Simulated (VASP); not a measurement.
# Where the states of HfO₂ lie

HfO₂ (space group C2/c, No. 15), with a = 5.086 Å, b = 5.086 Å, c = 5.239 Å and β = 90.2°. Computed with optPBE-vdW in VASP (9 × 9 × 6 k-points). The cell was relaxed with optPBE-vdW. Zero is the top of the valence band.

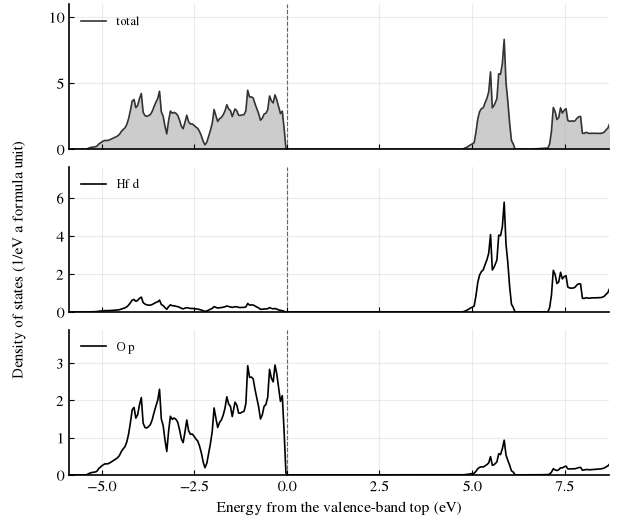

## Questions

1. How wide is the gap?
2. Which orbitals make up the uppermost eV of the valence band?
3. What makes up the first eV above the gap?

## Answers

1. 4.70 eV.
2. Mostly O p (about 70 %).
3. Mostly Hf d (about 70 %).

The curves by orbital and the shares of the total count only what lies inside spheres round the atoms; the rest lies between them. Spin–orbit coupling is left out. HfO₂ normally takes another structure (P2₁/c).

The run (VASP, SCF and DOS, optPBE-vdW, HfO2, 6 atoms, k-mesh 9×9×6, cutoff 520 eV) took 1.7 min on 2 MPI ranks of Intel Xeon 6975P-C (Granite Rapids), shared host.
